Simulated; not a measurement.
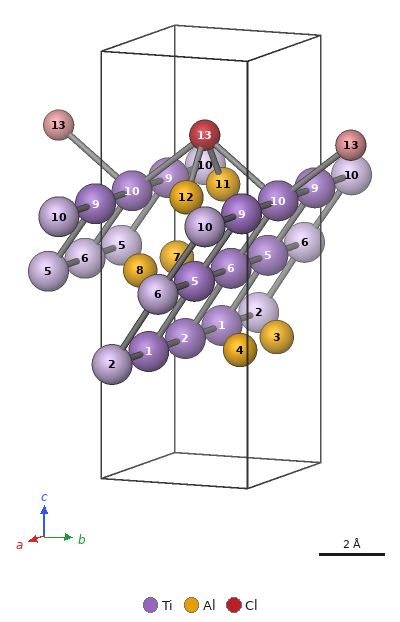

Fig. 1: The input geometry (ball-and-stick view of the cell of the calculation, with the vacuum cut short, seen slightly off an axis; neighbours outside the cell are drawn fainter; atoms are numbered from 1 in the order of the input). An atom can appear more than once, as a periodic image.

## Geometry relaxation, with input and output: Ti6Al6Cl (part 1 of 2)

- system: Ti6Al6Cl (slab, 13 atoms in the cell)
- method: DFT PBE, scalar-relativistic, plane waves, PAW, PAW set soft_1, no spin polarisation

The structure derives from an entry of the Crystallography Open Database. The input holds or restrains some coordinates. Forces given for the steps count only the free coordinates. Figures and captions count atoms from 1; the log counts them from 0 in places.

## Output
```
Engine: dft, aarch64-unknown-linux-gnu
Pseudopotentials: kind: paw
Pseudopotential: Ti, paw, valence charge 12, recommended cutoff 420 eV (normal), [file]
Pseudopotential: Al, paw, valence charge 3, recommended cutoff 420 eV (normal), [file]
Pseudopotential: Cl, paw, valence charge 7, recommended cutoff 420 eV (normal), [file]
Functional definition: PBE
  parameter kappa = 0.804
  parameter beta = 0.06672455060314922
  exchange = pbe_x(kappa = kappa, mu = beta*pi^2/3)
  correlation = pbe_c(beta = beta)
Crystal: 13 atoms, lattice volume = 564.872 Å³
Basis set: ecut = 420 eV, 11073 PW (Γ), exchange–correlation on 80×72×270 points (8 copies of the dense FFT grid, shifted against one another)
Bands: 62, of which v1, the nominal top of the filled ones, is band 49 counted from 1 (48 counted from 0)
Symmetry: 2 space group operations
Space group: Pm (ITA 6), of the structure as read, at distance tolerance 8.3e-5 Å
k-points: 12 of 30 (time reversal used)
Non-local potential: Ti, projectors of the file, l = 0: 3, l = 1: 2, l = 2: 3, l = 3: 1
Non-local potential: Al, projectors of the file, l = 0: 2, l = 1: 2, l = 2: 1
Non-local potential: Cl, projectors of the file, l = 0: 2, l = 1: 2, l = 2: 1
PAW form: soft (Blöchl's): semilocal exchange-correlation on the pseudo side does not see the compensation charge
PAW one-centre angular grid: Ti, 590 points (default); XC on 64 Gauss nodes
PAW one-centre angular grid: Al, 110 points (default); XC on 64 Gauss nodes
PAW one-centre angular grid: Cl, 110 points (default); XC on 64 Gauss nodes
Initial density: superposition of atomic densities (neutral atoms: chi_scale 0, normalization atom)
Initial wavefunctions: pseudopotential atomic-orbital guess
Functional: x = pbe(κ = 0.804, μ = 0.2195149727645171), c = pbe(β = 0.06672455060314922)
SCF iter   1: F=—  HF=-19309.460010 eV  |F-HF|=—  |Δ(HF+E_count)|=         —  Δρ=3.87e-2  dr2=6.02e1  ethr=3.10e-3  p=-0.000 e·Å  D=-7.64e-7 V/Å  ΔV_dip=0.00 eV  dr2_dipole=1.00e0  V_vac-E_F(+/−)=7.53/7.53 eV  ⟨swp⟩=9.1  Hψ=3898  notcnv=0
efield: sawtooth ramp at fractional position 0.8375 (placed from the atoms, in the widest stretch of the axis that holds none; the zero of the levels goes with the place), width 0.0400; the density the first Hamiltonian is built on has a dipole p = -0.000 e·Å; the dipole correction subtracts the counter field D = -7.64e-7 V/Å, which shifts the + side's vacuum level by +0.00 eV against the − side's; the planar-averaged density in the ramp window peaks in size at 9.2e-7 e/Å³
preconditioner: auto → LDOS  [metal: Δε(μ)=0.035 eV  Ē_g=4.559 eV  σ=0.100 eV  W_gap=0.20  n_scr=84 (ndim 8)  ℏωp=10.9 eV  f_vac=0.510  D(μ)=9.62/eV (n_scr^D=54)  β→1.0]
SCF iter   2: F=—  HF=-19305.340418 eV  |F-HF|=—  |Δ(HF+E_count)|=    4.12e0  Δρ=4.26e-2  dr2=4.94e1  ethr=3.10e-3  p=0.023 e·Å  D=7.21e-3 V/Å  ΔV_dip=-0.15 eV  dr2_dipole=1.41e0  V_vac-E_F(+/−)=3.07/3.21 eV  ⟨swp⟩=4.3  Hψ=2046  notcnv=0  defer=53
SCF iter   3: F=—  HF=-19302.814831 eV  |F-HF|=—  |Δ(HF+E_count)|=    2.53e0  Δρ=9.75e-3  dr2=2.91e0  ethr=3.10e-3  p=0.053 e·Å  D=1.70e-2 V/Å  ΔV_dip=-0.34 eV  dr2_dipole=2.45e-1  V_vac-E_F(+/−)=4.78/5.13 eV  ⟨swp⟩=4.0  Hψ=1856  notcnv=0  defer=49
SCF iter   4: F=—  HF=-19302.647553 eV  |F-HF|=—  |Δ(HF+E_count)|=   1.67e-1  Δρ=3.66e-3  dr2=3.50e-1  ethr=3.00e-3  p=0.039 e·Å  D=1.24e-2 V/Å  ΔV_dip=-0.25 eV  dr2_dipole=4.06e-2  V_vac-E_F(+/−)=4.26/4.51 eV  ⟨swp⟩=1.8  Hψ=819  notcnv=0  defer=50
SCF iter   5: F=—  HF=-19302.641317 eV  |F-HF|=—  |Δ(HF+E_count)|=   6.24e-3  Δρ=2.34e-3  dr2=5.17e-2  ethr=3.61e-4  p=0.038 e·Å  D=1.22e-2 V/Å  ΔV_dip=-0.25 eV  dr2_dipole=2.79e-3  V_vac-E_F(+/−)=3.93/4.18 eV  ⟨swp⟩=2.1  Hψ=1117  notcnv=0  defer=59
SCF iter   6: F=—  HF=-19302.642055 eV  |F-HF|=—  |Δ(HF+E_count)|=   7.37e-4  Δρ=7.65e-4  dr2=1.21e-2  ethr=5.33e-5  p=0.038 e·Å  D=1.20e-2 V/Å  ΔV_dip=-0.24 eV  dr2_dipole=1.07e-3  V_vac-E_F(+/−)=3.92/4.16 eV  ⟨swp⟩=2.0  Hψ=955  notcnv=0  defer=59
SCF iter   7: F=—  HF=-19302.642311 eV  |F-HF|=—  |Δ(HF+E_count)|=   2.56e-4  Δρ=2.95e-4  dr2=1.34e-3  ethr=1.24e-5  p=0.040 e·Å  D=1.29e-2 V/Å  ΔV_dip=-0.26 eV  dr2_dipole=2.01e-4  V_vac-E_F(+/−)=3.92/4.18 eV  ⟨swp⟩=1.9  Hψ=816  notcnv=0  defer=59
SCF iter   8: F=—  HF=-19302.642558 eV  |F-HF|=—  |Δ(HF+E_count)|=   2.48e-4  Δρ=1.28e-4  dr2=2.35e-4  ethr=1.38e-6  p=0.042 e·Å  D=1.34e-2 V/Å  ΔV_dip=-0.27 eV  dr2_dipole=1.06e-6  V_vac-E_F(+/−)=3.92/4.19 eV  ⟨swp⟩=2.1  Hψ=931  notcnv=0  defer=59
SCF iter   9: F=—  HF=-19302.642578 eV  |F-HF|=—  |Δ(HF+E_count)|=   1.93e-5  Δρ=3.97e-5  dr2=1.97e-5  ethr=2.43e-7  p=0.042 e·Å  D=1.35e-2 V/Å  ΔV_dip=-0.27 eV  dr2_dipole=6.70e-7  V_vac-E_F(+/−)=3.92/4.19 eV  ⟨swp⟩=2.1  Hψ=877  notcnv=0  defer=59
SCF iter  10: F=-19302.642583 eV  HF=-19302.642582 eV  |F-HF|=5.40e-7  |Δ(HF+E_count)|=   4.84e-6  Δρ=1.30e-5  dr2=9.57e-7  ethr=1.61e-8  p=0.042 e·Å  D=1.36e-2 V/Å  ΔV_dip=-0.27 eV  dr2_dipole=1.33e-8  V_vac-E_F(+/−)=3.92/4.19 eV  ⟨swp⟩=18.8  Hψ=4157  notcnv=0
SCF 1 converged in 10 iterations: F = -19302.642583 eV  dr2 = 9.57e-7
  greatest PAW one-centre occupation: 0.999 electrons in one spin orbital (limit 2), on the Ti atom at site 0 (counted from 0), in its partial waves of l = 0
relax step   1: F+E_penalty+E_count = -19302.64258293 eV  Δ(F+E_penalty+E_count) = +0.000e0 eV  max|allowed force component| = 2.145e0 eV/Å  Δτ_max = 0.0000 Å  (10 SCF iters, dr2 threshold 1.56e-5 eV, accepted)
Initial density: handed on by an earlier stage of this run
Initial wavefunctions: those handed on with the density
iter 1 solved again at ethr=1.09e-4 eV; its pass at ethr=3.10e-3 eV (dr2=1.05e-1 eV) is discarded
SCF iter   1: F=—  HF=-19302.833423 eV  |F-HF|=—  |Δ(HF+E_count)|=         —  Δρ=2.14e-3  dr2=1.20e-1  ethr=1.09e-4  p=0.042 e·Å  D=1.36e-2 V/Å  ΔV_dip=-0.27 eV  dr2_dipole=4.72e-2  V_vac-E_F(+/−)=3.93/4.20 eV  ⟨swp⟩=1.8  Hψ=2241  notcnv=0  defer=49
efield: sawtooth ramp at fractional position 0.8375 (handed on by an earlier solve), width 0.0400; the density the first Hamiltonian is built on has a dipole p = 0.042 e·Å; the dipole correction subtracts the counter field D = 1.36e-2 V/Å, which shifts the + side's vacuum level by -0.27 eV against the − side's; the planar-averaged density in the ramp window peaks in size at 4.3e-6 e/Å³
preconditioner: auto → LDOS  [metal: Δε(μ)=0.014 eV  Ē_g=3.906 eV  σ=0.100 eV  W_gap=0.08  n_scr=84 (ndim 8)  ℏωp=10.7 eV  f_vac=0.528  D(μ)=14.35/eV (n_scr^D=92)  β→1.0]
SCF iter   2: F=—  HF=-19302.820935 eV  |F-HF|=—  |Δ(HF+E_count)|=   1.25e-2  Δρ=1.32e-3  dr2=1.94e-2  ethr=1.09e-4  p=0.005 e·Å  D=1.72e-3 V/Å  ΔV_dip=-0.03 eV  dr2_dipole=2.63e-3  V_vac-E_F(+/−)=4.16/4.19 eV  ⟨swp⟩=2.2  Hψ=1008  notcnv=0  defer=49
SCF iter   3: F=—  HF=-19302.817595 eV  |F-HF|=—  |Δ(HF+E_count)|=   3.34e-3  Δρ=5.28e-4  dr2=4.00e-3  ethr=2.00e-5  p=0.012 e·Å  D=4.00e-3 V/Å  ΔV_dip=-0.08 eV  dr2_dipole=3.10e-5  V_vac-E_F(+/−)=4.11/4.19 eV  ⟨swp⟩=3.0  Hψ=1195  notcnv=0  defer=50
SCF iter   4: F=—  HF=-19302.816876 eV  |F-HF|=—  |Δ(HF+E_count)|=   7.19e-4  Δρ=1.57e-4  dr2=4.69e-4  ethr=4.12e-6  p=0.007 e·Å  D=2.33e-3 V/Å  ΔV_dip=-0.05 eV  dr2_dipole=3.24e-5  V_vac-E_F(+/−)=4.15/4.19 eV  ⟨swp⟩=2.4  Hψ=1016  notcnv=0  defer=50
SCF iter   5: F=-19302.816843 eV  HF=-19302.816886 eV  |F-HF|=4.34e-5  |Δ(HF+E_count)|=   1.07e-5  Δρ=8.66e-5  dr2=6.54e-5  ethr=1.03e-7  p=0.006 e·Å  D=1.90e-3 V/Å  ΔV_dip=-0.04 eV  dr2_dipole=2.22e-6  V_vac-E_F(+/−)=4.15/4.19 eV  ⟨swp⟩=14.2  Hψ=4114  notcnv=0
SCF 2 converged in 5 iterations: F = -19302.816843 eV  dr2 = 6.54e-5
relax step   2: F+E_penalty+E_count = -19302.81684305 eV  Δ(F+E_penalty+E_count) = -1.743e-1 eV  max|allowed force component| = 1.185e0 eV/Å  Δτ_max = 0.1061 Å  (5 SCF iters, dr2 threshold 1.00e-4 eV, accepted)
SCF iter   1: F=—  HF=-19302.953014 eV  |F-HF|=—  |Δ(HF+E_count)|=         —  Δρ=2.89e-3  dr2=2.30e-1  ethr=2.45e-3  p=0.006 e·Å  D=1.90e-3 V/Å  ΔV_dip=-0.04 eV  dr2_dipole=8.48e-2  V_vac-E_F(+/−)=4.17/4.20 eV  ⟨swp⟩=2.9  Hψ=1371  notcnv=0  defer=47
efield: sawtooth ramp at fractional position 0.8375 (handed on by an earlier solve), width 0.0400; the density the first Hamiltonian is built on has a dipole p = 0.006 e·Å; the dipole correction subtracts the counter field D = 1.90e-3 V/Å, which shifts the + side's vacuum level by -0.04 eV against the − side's; the planar-averaged density in the ramp window peaks in size at 3.9e-6 e/Å³
preconditioner: auto → LDOS  [metal: Δε(μ)=0.005 eV  Ē_g=3.835 eV  σ=0.100 eV  W_gap=0.03  n_scr=84 (ndim 8)  ℏωp=10.7 eV  f_vac=0.524  D(μ)=14.73/eV (n_scr^D=92)  β→1.0]
SCF iter   2: F=—  HF=-19302.923926 eV  |F-HF|=—  |Δ(HF+E_count)|=   2.91e-2  Δρ=1.74e-3  dr2=2.79e-2  ethr=2.37e-4  p=-0.051 e·Å  D=-1.62e-2 V/Å  ΔV_dip=0.33 eV  dr2_dipole=5.40e-4  V_vac-E_F(+/−)=4.52/4.19 eV  ⟨swp⟩=2.2  Hψ=1212  notcnv=0  defer=48
SCF iter   3: F=—  HF=-19302.918602 eV  |F-HF|=—  |Δ(HF+E_count)|=   5.32e-3  Δρ=9.24e-4  dr2=1.17e-2  ethr=2.88e-5  p=-0.043 e·Å  D=-1.39e-2 V/Å  ΔV_dip=0.28 eV  dr2_dipole=2.63e-5  V_vac-E_F(+/−)=4.47/4.19 eV  ⟨swp⟩=3.0  Hψ=1091  notcnv=0  defer=48
SCF iter   4: F=—  HF=-19302.916354 eV  |F-HF|=—  |Δ(HF+E_count)|=   2.25e-3  Δρ=2.84e-4  dr2=1.53e-3  ethr=1.21e-5  p=-0.052 e·Å  D=-1.65e-2 V/Å  ΔV_dip=0.33 eV  dr2_dipole=6.21e-5  V_vac-E_F(+/−)=4.52/4.19 eV  ⟨swp⟩=2.0  Hψ=1025  notcnv=0  defer=48
SCF iter   5: F=—  HF=-19302.916394 eV  |F-HF|=—  |Δ(HF+E_count)|=   3.99e-5  Δρ=1.38e-4  dr2=1.48e-4  ethr=1.58e-6  p=-0.054 e·Å  D=-1.74e-2 V/Å  ΔV_dip=0.35 eV  dr2_dipole=2.91e-6  V_vac-E_F(+/−)=4.54/4.19 eV  ⟨swp⟩=2.0  Hψ=959  notcnv=0  defer=48
SCF iter   6: F=-19302.916389 eV  HF=-19302.916385 eV  |F-HF|=3.51e-6  |Δ(HF+E_count)|=   8.58e-6  Δρ=4.30e-5  dr2=1.34e-5  ethr=9.05e-8  p=-0.055 e·Å  D=-1.76e-2 V/Å  ΔV_dip=0.36 eV  dr2_dipole=1.60e-6  V_vac-E_F(+/−)=4.55/4.19 eV  ⟨swp⟩=13.7  Hψ=3975  notcnv=0
SCF 3 converged in 6 iterations: F = -19302.916389 eV  dr2 = 1.34e-5
relax step   3: F+E_penalty+E_count = -19302.91638866 eV  Δ(F+E_penalty+E_count) = -9.955e-2 eV  max|allowed force component| = 2.128e-1 eV/Å  Δτ_max = 0.1491 Å  (6 SCF iters, dr2 threshold 8.78e-5 eV, accepted)
SCF iter   1: F=—  HF=-19302.924456 eV  |F-HF|=—  |Δ(HF+E_count)|=         —  Δρ=9.28e-4  dr2=2.68e-2  ethr=2.37e-4  p=-0.055 e·Å  D=-1.76e-2 V/Å  ΔV_dip=0.36 eV  dr2_dipole=1.09e-2  V_vac-E_F(+/−)=4.55/4.20 eV  ⟨swp⟩=2.0  Hψ=1317  notcnv=0  defer=23
efield: sawtooth ramp at fractional position 0.8375 (handed on by an earlier solve), width 0.0400; the density the first Hamiltonian is built on has a dipole p = -0.055 e·Å; the dipole correction subtracts the counter field D = -1.76e-2 V/Å, which shifts the + side's vacuum level by +0.36 eV against the − side's; the planar-averaged density in the ramp window peaks in size at 4.0e-6 e/Å³
preconditioner: auto → LDOS  [metal: Δε(μ)=0.010 eV  Ē_g=3.778 eV  σ=0.100 eV  W_gap=0.06  n_scr=84 (ndim 8)  ℏωp=10.7 eV  f_vac=0.524  D(μ)=14.53/eV (n_scr^D=92)  β→1.0]
SCF iter   2: F=—  HF=-19302.921370 eV  |F-HF|=—  |Δ(HF+E_count)|=   3.09e-3  Δρ=5.81e-4  dr2=3.42e-3  ethr=2.77e-5  p=-0.075 e·Å  D=-2.40e-2 V/Å  ΔV_dip=0.49 eV  dr2_dipole=2.53e-4  V_vac-E_F(+/−)=4.68/4.19 eV  ⟨swp⟩=2.5  Hψ=1176  notcnv=0  defer=22
SCF iter   3: F=—  HF=-19302.920786 eV  |F-HF|=—  |Δ(HF+E_count)|=   5.84e-4  Δρ=3.02e-4  dr2=1.33e-3  ethr=3.53e-6  p=-0.072 e·Å  D=-2.31e-2 V/Å  ΔV_dip=0.47 eV  dr2_dipole=4.32e-8  V_vac-E_F(+/−)=4.66/4.19 eV  ⟨swp⟩=3.0  Hψ=1086  notcnv=0  defer=22
SCF iter   4: F=—  HF=-19302.920645 eV  |F-HF|=—  |Δ(HF+E_count)|=   1.41e-4  Δρ=9.12e-5  dr2=1.62e-4  ethr=1.37e-6  p=-0.075 e·Å  D=-2.40e-2 V/Å  ΔV_dip=0.49 eV  dr2_dipole=9.33e-6  V_vac-E_F(+/−)=4.68/4.19 eV  ⟨swp⟩=2.2  Hψ=989  notcnv=0  defer=22
SCF iter   5: F=—  HF=-19302.920656 eV  |F-HF|=—  |Δ(HF+E_count)|=   1.15e-5  Δρ=4.37e-5  dr2=1.57e-5  ethr=1.67e-7  p=-0.076 e·Å  D=-2.43e-2 V/Å  ΔV_dip=0.49 eV  dr2_dipole=3.21e-7  V_vac-E_F(+/−)=4.68/4.19 eV  ⟨swp⟩=2.0  Hψ=967  notcnv=0  defer=22
SCF iter   6: F=-19302.920657 eV  HF=-19302.920656 eV  |F-HF|=3.99e-7  |Δ(HF+E_count)|=   1.55e-7  Δρ=1.56e-5  dr2=2.05e-6  ethr=2.92e-9  p=-0.076 e·Å  D=-2.44e-2 V/Å  ΔV_dip=0.49 eV  dr2_dipole=3.02e-7  V_vac-E_F(+/−)=4.68/4.19 eV  ⟨swp⟩=14.3  Hψ=3747  notcnv=0
SCF 4 converged in 6 iterations: F = -19302.920657 eV  dr2 = 2.05e-6
relax step   4: F+E_penalty+E_count = -19302.92065679 eV  Δ(F+E_penalty+E_count) = -4.268e-3 eV  max|allowed force component| = 2.675e-2 eV/Å  Δτ_max = 0.0471 Å  (6 SCF iters, dr2 threshold 2.83e-6 eV, accepted)
SCF iter   1: F=—  HF=-19302.920703 eV  |F-HF|=—  |Δ(HF+E_count)|=         —  Δρ=1.14e-4  dr2=4.39e-4  ethr=4.04e-6  p=-0.076 e·Å  D=-2.44e-2 V/Å  ΔV_dip=0.49 eV  dr2_dipole=1.88e-4  V_vac-E_F(+/−)=4.68/4.19 eV  ⟨swp⟩=2.0  Hψ=1100  notcnv=0
efield: sawtooth ramp at fractional position 0.8375 (handed on by an earlier solve), width 0.0400; the density the first Hamiltonian is built on has a dipole p = -0.076 e·Å; the dipole correction subtracts the counter field D = -2.44e-2 V/Å, which shifts the + side's vacuum level by +0.49 eV against the − side's; the planar-averaged density in the ramp window peaks in size at 3.9e-6 e/Å³
preconditioner: auto → LDOS  [metal: Δε(μ)=0.012 eV  Ē_g=3.766 eV  σ=0.100 eV  W_gap=0.07  n_scr=84 (ndim 8)  ℏωp=10.7 eV  f_vac=0.524  D(μ)=14.42/eV (n_scr^D=92)  β→1.0]
SCF iter   2: F=—  HF=-19302.920675 eV  |F-HF|=—  |Δ(HF+E_count)|=   2.73e-5  Δρ=7.61e-5  dr2=5.90e-5  ethr=4.53e-7  p=-0.074 e·Å  D=-2.36e-2 V/Å  ΔV_dip=0.48 eV  dr2_dipole=5.40e-6  V_vac-E_F(+/−)=4.67/4.19 eV  ⟨swp⟩=2.5  Hψ=1163  notcnv=0
SCF iter   3: F=—  HF=-19302.920736 eV  |F-HF|=—  |Δ(HF+E_count)|=   6.06e-5  Δρ=3.57e-5  dr2=1.87e-5  ethr=6.09e-8  p=-0.074 e·Å  D=-2.37e-2 V/Å  ΔV_dip=0.48 eV  dr2_dipole=2.12e-8  V_vac-E_F(+/−)=4.67/4.19 eV  ⟨swp⟩=3.0  Hψ=1091  notcnv=0
SCF iter   4: F=—  HF=-19302.920733 eV  |F-HF|=—  |Δ(HF+E_count)|=   3.02e-6  Δρ=9.82e-6  dr2=2.24e-6  ethr=1.93e-8  p=-0.074 e·Å  D=-2.36e-2 V/Å  ΔV_dip=0.48 eV  dr2_dipole=1.30e-7  V_vac-E_F(+/−)=4.67/4.19 eV  ⟨swp⟩=2.2  Hψ=988  notcnv=0
SCF iter   5: F=—  HF=-19302.920733 eV  |F-HF|=—  |Δ(HF+E_count)|=   2.01e-7  Δρ=5.09e-6  dr2=2.42e-7  ethr=2.31e-9  p=-0.074 e·Å  D=-2.36e-2 V/Å  ΔV_dip=0.48 eV  dr2_dipole=6.80e-9  V_vac-E_F(+/−)=4.67/4.19 eV  ⟨swp⟩=2.0  Hψ=966  notcnv=0
SCF iter   6: F=-19302.920733 eV  HF=-19302.920733 eV  |F-HF|=2.64e-9  |Δ(HF+E_count)|=   3.07e-8  Δρ=1.63e-6  dr2=3.53e-8  ethr=1.03e-10  p=-0.074 e·Å  D=-2.36e-2 V/Å  ΔV_dip=0.48 eV  dr2_dipole=5.94e-9  V_vac-E_F(+/−)=4.67/4.19 eV  ⟨swp⟩=10.2  Hψ=3131  notcnv=0
SCF 5 converged in 6 iterations: F = -19302.920733 eV  dr2 = 3.53e-8
relax step   5: F+E_penalty+E_count = -19302.92073331 eV  Δ(F+E_penalty+E_count) = -7.652e-5 eV  max|allowed force component| = 6.250e-4 eV/Å  Δτ_max = 0.0057 Å  (6 SCF iters, accepted)
```

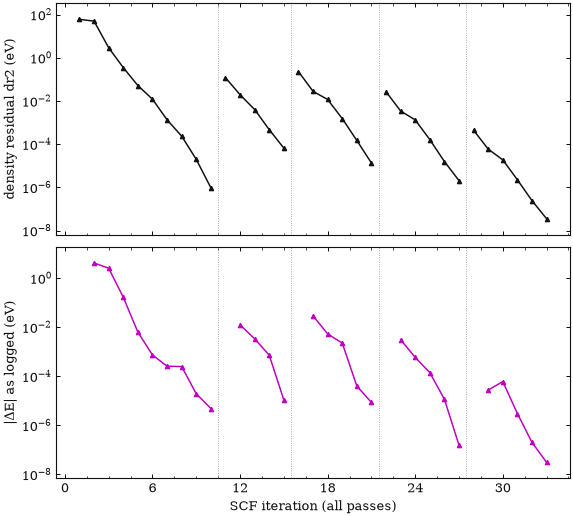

Fig. 2: Convergence of the self-consistent field: density residual dr2 and size of the energy change against the SCF iteration. The dotted lines part the SCF passes of the relaxation: geometry steps, rejected trials and re-solves on a re-selected basis. The 5 passes take 5 to 10 iterations each, 33 in all.

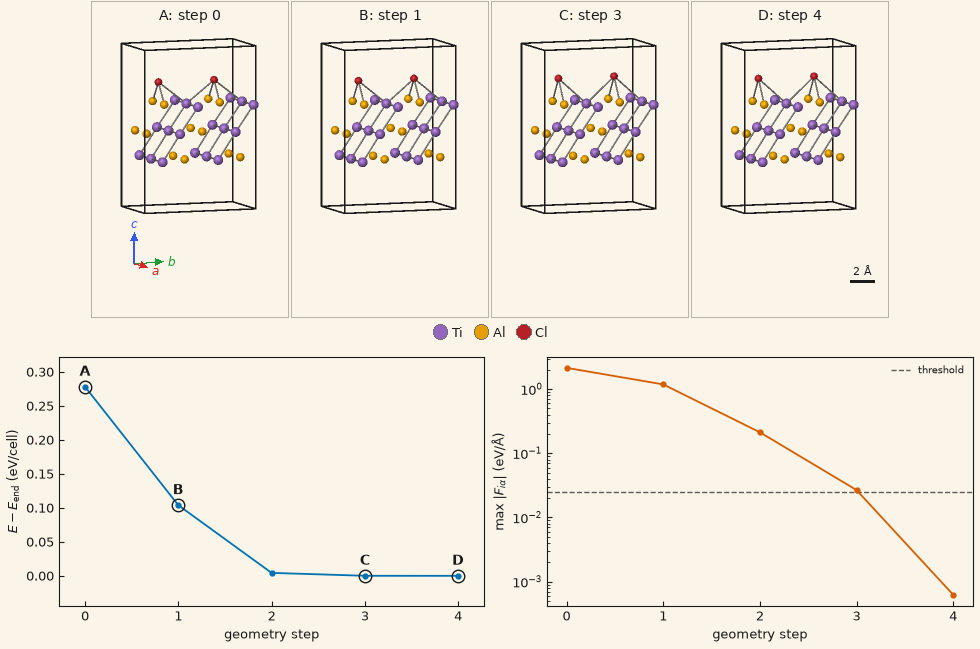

Fig. 3: Frames of the restrained relaxation (ball-and-stick view of the 1 × 2 repeat of the cell, with the vacuum cut short, seen slightly off an axis) above the curves, on which the letters mark them (the first geometry is step 0 here and step 1 in the log).

The PBE relaxation behind this (13 atoms in its input) took 1.8 min of wall time on 4 threads of Arm Neoverse N1, with a peak memory of 1.2 GiB. The command was `dft run input.yaml --threads 4 --pin off --max-ram 12288MiB --backend cpu --events-out ev --progress --plain --runs-dir out`. The host was shared, so the time is rough. The program was a development build.
